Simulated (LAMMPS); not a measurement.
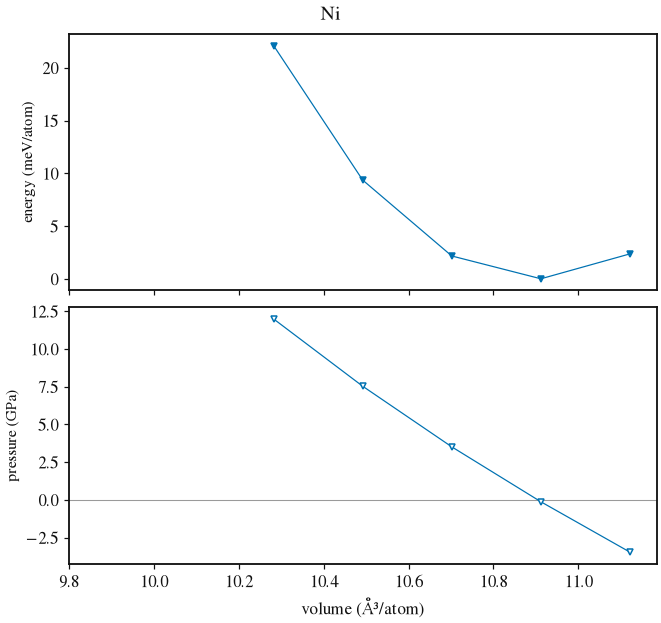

Plotted: energy and pressure against volume for Ni, space group Fm-3m (No. 225).

Cell as given: a = 2.457 Å, b = 2.457 Å, c = 2.457 Å, α = 60.00°, β = 60.00°, γ = 60.00°; 1 atom.

Calculation (LAMMPS 22 Jul 2025 update 4): interatomic potential or force field; energies at scaled volumes of the given cell, shape and fractions fixed unless a setting frees them, counted from the fit's minimum, third-order Birch-Murnaghan fit.

```
   setting                value
    method                  EAM
potentials  NiAlH_jea.eam.alloy
```

The points at volume 9.86 Å³/atom and 10.07 Å³/atom are left out of the plot. What values does the calculation give there?

| volume (Å³/atom) | energy (meV/atom) | pressure (GPa) |
| --- | --- | --- |
| 9.86 | 66.61 | 22.35 |
| 10.07 | 40.96 | 16.91 |

Cost: the LAMMPS run behind this took 0.13 s of wall time on one thread of Arm Neoverse N1. The command was `lmp -in in.lammps -log none -nocite`. The host was shared with other jobs, which can slow a run.
